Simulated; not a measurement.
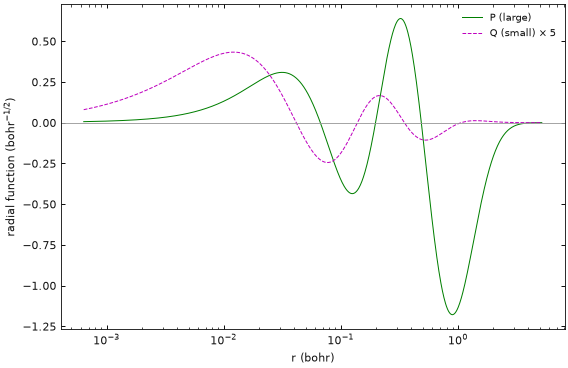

The Au²⁺ ion; electrons: [Xe] 4f14 5d9 (open shells shared over both j by 2j + 1). Level of theory: Dirac Kohn-Sham, BLYP, spin-unpolarised, spherical densities, point nucleus. Computed with the in-house radial solver.

The plot shows the large and small radial components of one occupied spinor.

Which spinor (n, l, j) is it?

Answer. It is 5p1/2. The spinor has κ = 1: the large component has l = 1 and 3 radial nodes (r = 0.0668, 0.198 and 0.487 bohr), the small one has l = 0. The small component carries 0.050 % of the norm; ⟨r⟩ = 1.00 bohr and the eigenvalue is −93.3 eV. The nodes of P give n − l − 1 and its extent picks the shell; Q has as many nodes as P for κ < 0 and one more for κ > 0.

Time and hardware: the run behind this took 0.17 s (wall time) on one thread (processor not recorded).
